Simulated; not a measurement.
**Run report: Cs$_{3}$Sb, single-point calculation**

- system: Cs$_{3}$Sb (Fm-3m, 4 atoms in the cell)
- method: DFT, r2SCAN, PAW with the program's default frozen-core files, scalar-relativistic; levels at fixed fractional wave vectors of a strained or displaced cell, no spin polarisation

The structure derives from a Materials Project entry. It belongs to a series of runs on one base structure; here: under 2 GPa. Figures and captions count atoms from 1; the log counts them from 0 in places.

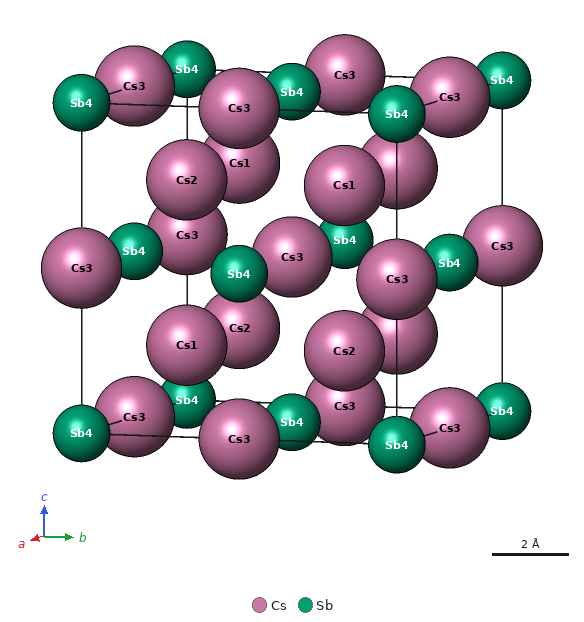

Figure 1. The structure as given in the input (spheres-only view of the cell 4 times as large as that of the calculation, set on its symmetry axes, seen slightly off an axis; atoms are numbered from 1 in the order of the input).

**Input**
```yaml
crystal:
  lattice:
    - [4.42239614762, 4.42239614762, 0.0]
    - [-4.42239614762, 4.42239614762, 0.0]
    - [0.0, 4.42239614762, 4.42239614762]
  atoms:
    - { symbol: Cs, position: [0.75, 0.25, 0.5] }
    - { symbol: Cs, position: [0.25, 0.75, 0.5] }
    - { symbol: Cs, position: [0.5, 0.5, 0.0] }
    - { symbol: Sb, position: [0.0, 0.0, 0.0] }
kpoints:
  mp_grid: { grid: [4, 4, 4] }
scf:
  occupations: { method: fixed }
  convergence: { dr2_threshold: 1.0e-10 }
hamiltonian:
  xc: r2scan
  pseudopotentials: { kind: paw }
output:
  forces: true
  stress: true
  eigenstates:
    kpoints:
      - [0.0, 0.0, 0.0]
      - [-0.5, 0.5, 0.0]
      - [-0.5, -0.5, -0.5]
      - [0.0, 0.0, -0.5]
      - [0.0, -0.5, -0.5]
      - [0.0, 0.5, 0.0]
      - [-0.5, 0.0, 0.0]
      - [-0.5, 0.0, -0.5]
  eigenvalues: true
```

Run as:
```bash
dft run input.yaml --threads 1 --pin off --max-ram 3072MiB --backend cpu --events-out ev --progress --plain --runs-dir out
```

**The program's output**
```
Engine: dft, aarch64-unknown-linux-gnu
Pseudopotentials: kind: paw
Pseudopotential: Cs, paw, valence charge 9, recommended cutoff 500 eV (meta_gga), Cs.paw
Pseudopotential: Sb, paw, valence charge 15, recommended cutoff 500 eV (meta_gga), Sb.paw
Functional definition: r2SCAN
  parameter k0 = 0.174
  parameter k1 = 0.065
  parameter a1 = 4.9479
  exchange = r2scan_x(k0 = k0, k1 = k1, a1 = a1)
  correlation = r2scan_c
Crystal: 4 atoms, lattice volume = 172.983 Å³
Basis set: ecut = 500 eV, 4477 PW (Γ), exchange–correlation on 192×192×192 points (64 copies of the dense FFT grid, shifted against one another)
Bands: 26, of which v1, the nominal top of the filled ones, is band 21 counted from 1 (20 counted from 0)
Symmetry: 48 space group operations
Space group: Fm-3m (ITA 225), of the structure as read, at distance tolerance 5.6e-5 Å
k-points: 8 of 64
Non-local potential: Cs, projectors of the file, l = 0: 3, l = 1: 2, l = 2: 2, l = 3: 2
Non-local potential: Sb, projectors of the file, l = 0: 2, l = 1: 2, l = 2: 2, l = 3: 2
PAW form: soft (Blöchl's): semilocal exchange-correlation on the pseudo side does not see the compensation charge
PAW frozen core: Cs, regenerated for the run's functional (the file was generated under x = pbe(κ = 0.804, μ = 0.2195149727645171), c = pbe(β = 0.06672455060314922))
PAW frozen core: Sb, regenerated for the run's functional (the file was generated under x = pbe(κ = 0.804, μ = 0.2195149727645171), c = pbe(β = 0.06672455060314922))
PAW one-centre angular grid: Cs, 302 points (default); XC on 160 Gauss nodes
PAW one-centre angular grid: Sb, 590 points (default); XC on 160 Gauss nodes
Initial density: superposition of atomic densities (neutral atoms: chi_scale 0, normalization atom), corrected by the library's trained network
Initial wavefunctions: pseudopotential atomic-orbital guess
Functional: x = r2scan, c = r2scan; τ floored in thin density (d = 2e-4 eV/Å³)
SCF iter   1: F=—  HF=-23558.839528 eV  |F-HF|=—  |Δ(HF+E_count)|=         —  Δρ=4.20e-3  dr2=5.94e-2  dr2_τ=2.89e-3  ethr=1.77e-3  ⟨swp⟩=6.4  Hψ=898  notcnv=0  defer=16
preconditioner: auto → Resta (q_TF=auto, 2.155 Å⁻¹)  ε∞=2.9  [insulator: Δε(μ)=1.333 eV  Ē_g=10.496 eV  n_scr=26 (ndim 8)  ℏωp=14.4 eV  f_vac=0.000  ε∞_Penn≈2.9]
SCF iter   2: F=—  HF=-23558.872600 eV  |F-HF|=—  |Δ(HF+E_count)|=   3.31e-2  Δρ=2.06e-3  dr2=1.05e-2  dr2_τ=3.68e-4  ethr=1.42e-4  ⟨swp⟩=3.4  Hψ=407  notcnv=0  defer=21
SCF iter   3: F=—  HF=-23558.871839 eV  |F-HF|=—  |Δ(HF+E_count)|=   7.61e-4  Δρ=5.48e-4  dr2=3.70e-4  dr2_τ=3.25e-5  ethr=2.50e-5  ⟨swp⟩=3.0  Hψ=315  notcnv=0  defer=22
SCF iter   4: F=—  HF=-23558.872035 eV  |F-HF|=—  |Δ(HF+E_count)|=   1.96e-4  Δρ=1.16e-4  dr2=2.68e-5  dr2_τ=8.94e-7  ethr=8.81e-7  ⟨swp⟩=2.5  Hψ=338  notcnv=0  defer=22
SCF iter   5: F=—  HF=-23558.872046 eV  |F-HF|=—  |Δ(HF+E_count)|=   1.10e-5  Δρ=2.03e-5  dr2=1.20e-6  dr2_τ=5.88e-8  ethr=6.39e-8  ⟨swp⟩=2.0  Hψ=366  notcnv=0  defer=15
SCF iter   6: F=—  HF=-23558.872032 eV  |F-HF|=—  |Δ(HF+E_count)|=   1.35e-5  Δρ=4.38e-6  dr2=6.46e-8  dr2_τ=2.33e-9  ethr=2.85e-9  ⟨swp⟩=3.0  Hψ=370  notcnv=0  defer=11
SCF iter   7: F=—  HF=-23558.872032 eV  |F-HF|=—  |Δ(HF+E_count)|=   1.58e-8  Δρ=9.92e-7  dr2=2.74e-9  dr2_τ=3.38e-11  ethr=1.54e-10  ⟨swp⟩=2.0  Hψ=232  notcnv=0  defer=11
SCF iter   8: F=-23558.872032 eV  HF=-23558.872032 eV  |F-HF|=1.46e-11  |Δ(HF+E_count)|=   1.14e-9  Δρ=1.74e-7  dr2=4.72e-11  dr2_τ=3.45e-12  ethr=1.00e-12  ⟨swp⟩=12.1  Hψ=1477  notcnv=0
SCF 1 converged in 8 iterations: F = -23558.872032 eV  dr2 = 4.72e-11
  greatest PAW one-centre occupation: 0.993 electrons in one spin orbital (limit 2), on the Sb atom at site 3 (counted from 0), in its partial waves of l = 2
```

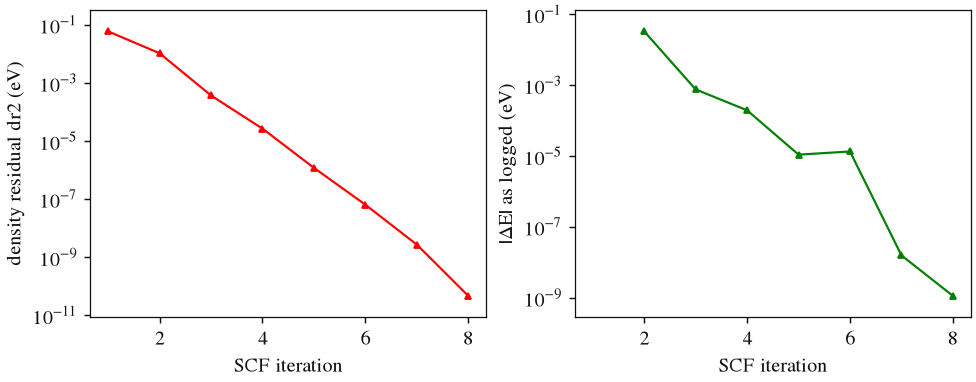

Figure 2. Convergence of the self-consistent field: density residual dr2 and size of the energy change against the SCF iteration. The residual falls at every step.

```
NSCF: frozen V_eff on 8 k-points
SCF converged after 8 iterations
Free energy (F): -23558.872032 eV
Harris-Foulkes:  -23558.872032 eV  (|F-HF|=1.46e-11)
Internal energy: -23558.872032 eV  (E = F + TS)
E sigma→0 (E₀):  -23558.872032 eV
Fermi energy:    7.150443 eV
--- Per-component energies (eV) ---
  E_band       = -316.570150
  E_kinetic    = 638.141436
  E_local      = -2564.191933  (includes V_loc(G=0)·N_el)
  E_nonlocal   = 451.920019
  E_hartree    = 1109.486940
  E_xc         = -617.635289
  E_vxc        = -518.778656  (∫ρ·V_xc dr)
  E_paw        = -19883.375210  (= ΣΔE_a)
  E_vpaw       = -568.943283  (= ΣTr[D̂ρ^β])
  E_aug_tail   = -0.000001  (compensation charges beyond the density's cutoff)
  E_vtau       = 26.308354  (kinetic-family band-sum trace: ∫τ·v_τ [+ j·A + Jᵃ·Aᵃ] dr)
  E_ewald      = -2693.873669
  E_core_change = 0.655675  (= ΣΔE_core)
  E_smearing   = -0.000000  (= −TS)
  E_closure    = -0.000000  (closes the sum)
  Σ components = -23558.872032   (vs F -23558.872032, Δ=0.00e0)
--- Forces (eV/Å), atoms counted from 1 ---
  atom   1  Cs     0.00000000    -0.00000000     0.00000000
  atom   2  Cs    -0.00000000    -0.00000000     0.00000000
  atom   3  Cs     0.00000000    -0.00000000     0.00000000
  atom   4  Sb    -0.00000000     0.00000000    -0.00000000
  max |Σ_I F_I| component: 7.66e-18 eV/Å
--- Stress (GPa, compression-positive) ---
        1.966923       0.000000       0.000000
       -0.000000       1.966923       0.000000
        0.000000       0.000000       1.966923
  P = ⅓ Tr σ = 1.9669 GPa (19.669 kbar)
--- Band table (eV; the first three rows and the last of 8) ---
  k-point 0: bands = ["-20.3783", "-20.3783", "-20.3783", "-20.3733", "-20.3733", "-17.1266", "-16.0986", "-16.0445", "-3.7715", "-3.7715", "-3.7715", "-2.8799", "-2.8799", "-2.8799", "-2.3013", "-2.3013", "-2.3013", "-0.3883", "6.6280", "6.6280", "6.6280", "8.3826", "8.3826", "8.9708", "11.0341", "11.0341"]
  k-point 1: bands = ["-20.3785", "-20.3783", "-20.3783", "-20.3733", "-20.3733", "-17.1051", "-16.1078", "-16.0616", "-3.9157", "-3.9157", "-3.7117", "-2.7707", "-2.7188", "-2.7188", "-2.6371", "-2.2895", "-2.2895", "-0.1122", "6.0249", "6.8649", "6.8649", "8.8212", "9.5420", "9.7807", "10.5928", "10.6435"]
  k-point 2: bands = ["-20.3786", "-20.3783", "-20.3783", "-20.3734", "-20.3733", "-17.0830", "-16.1174", "-16.0785", "-4.0361", "-4.0361", "-3.6065", "-3.1765", "-2.4343", "-2.4343", "-2.4282", "-2.4282", "-2.3733", "-0.0039", "6.3210", "7.1504", "7.1504", "8.6581", "9.1587", "9.9385", "10.2007", "10.2007"]
  k-point 7: bands = ["-20.3784", "-20.3784", "-20.3783", "-20.3733", "-20.3733", "-17.0830", "-16.0980", "-16.0980", "-4.0897", "-3.8285", "-3.8285", "-2.9728", "-2.5887", "-2.4305", "-2.4305", "-2.4092", "-2.3988", "0.0102", "6.6387", "6.6387", "6.9190", "9.4817", "9.6540", "9.6540", "10.2355", "10.4082"]
```

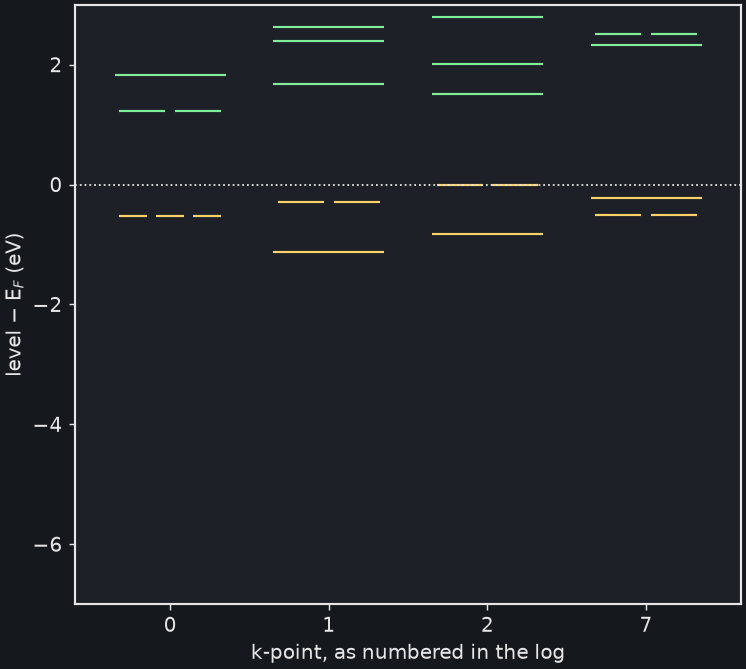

Figure 3. Kohn–Sham levels near the Fermi level (dotted) at the few k-points that the log prints; levels within 0.02 eV of each other stand side by side. Among these points the highest filled and lowest empty levels are 1.23 eV apart, which is the gap on the mesh.

**Summary**

| quantity | value |
| --- | --- |
| outcome | converged |
| space group (tolerance 0.01 Å) | Fm-3m (225) |
| electrons treated | 42 |
| free energy | −23558.8720 eV |
| Fermi energy | 7.150 eV |
| gap on the k-point mesh | 1.23 eV |
| pressure | 1.97 GPa |
| largest force (length of the vector) | under 0.001 eV/Å |
| hardware | 1 thread of Arm Neoverse V2, 24 GiB of memory available, shared host |
| wall time | 10 s |
| peak memory | 0.87 GiB |
